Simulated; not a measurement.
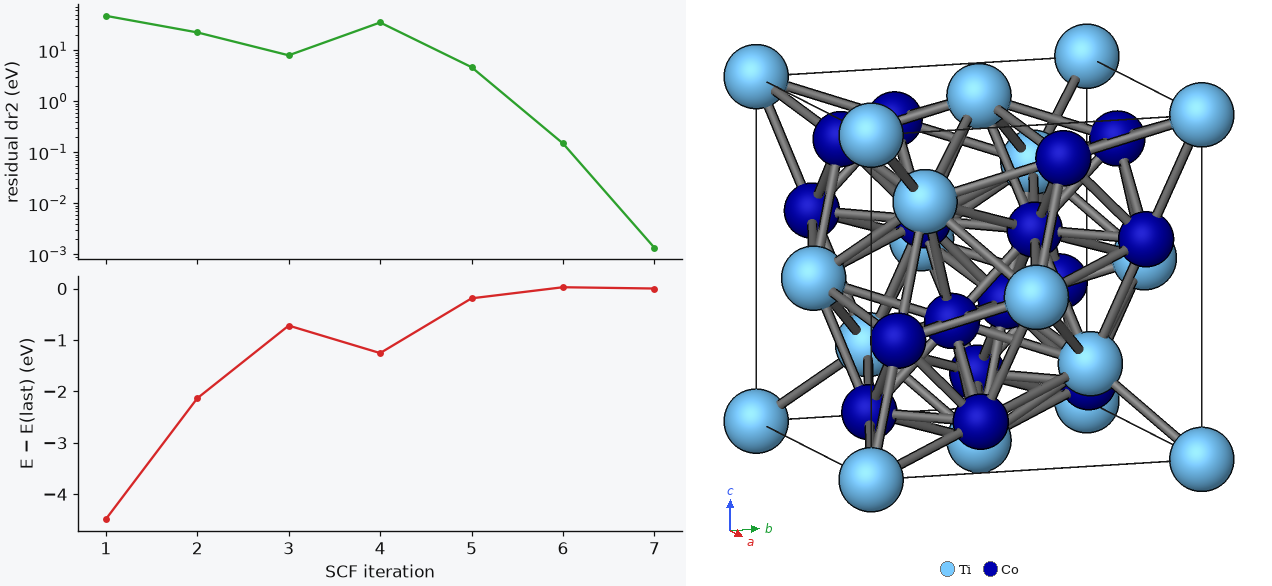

Beside the plot: the structure in its conventional cell.

The plot shows the SCF iterations of a calculation: density residual dr2, Harris–Foulkes energy less its last value.

TiCo₂ (6 atoms in the cell), run with an electronic-structure code.

```
crystal:
  lattice:
    - [0.0, 3.3939597027, 3.3939597027]
    - [3.3939597027, 0.0, 3.3939597027]
    - [3.3939597027, 3.3939597027, 0.0]
  atoms:
    - { symbol: Ti, position: [0.5, 0.5, 0.5], spin: 0.29, spin_axis: [0, 0, -1] }
    - { symbol: Ti, position: [0.75, 0.75, 0.75], spin: 0.29, spin_axis: [0, 0, -1] }
    - { symbol: Co, position: [0.125, 0.125, 0.125], spin: 0.76, spin_axis: [0, 0, 1] }
    - { symbol: Co, position: [0.625, 0.125, 0.125], spin: 0.76, spin_axis: [0, 0, 1] }
    - { symbol: Co, position: [0.125, 0.125, 0.625], spin: 0.76, spin_axis: [0, 0, 1] }
    - { symbol: Co, position: [0.125, 0.625, 0.125], spin: 0.76, spin_axis: [0, 0, 1] }
basis:
  ecutwfc: 420
kpoints:
  mp_grid: { grid: [10, 10, 10] }
hamiltonian:
  xc: pbe
  pseudopotentials: { kind: paw_fr }
scf:
  occupations: { method: gaussian, width: 0.1 }
  algorithm: density_mixing
  convergence: { dr2_threshold: 1.0e-08 }
output:
  forces: true
  eigenvalues: true
  stress: true
magnetization:
  noncollinear: true
  spin_orbit: true
```

Command:
```bash
dft run input.yaml --threads 1 --pin off --max-ram 2560MiB --backend cpu --events-out ev --progress --plain --runs-dir out
```

Was self-consistency reached?

Answer. It did not finish: the time limit cut it off after 7 iterations. The residual goes from 50 at the first step to 1.4 × 10⁻³ at the last.

The run behind this (6 atoms in its input) was stopped at its time limit after 6.8 min of wall time on one thread of Intel Xeon at 2.5 GHz (Skylake/Cascade Lake), with a peak memory of 1.6 GiB. The host was shared, and the program was a development build.
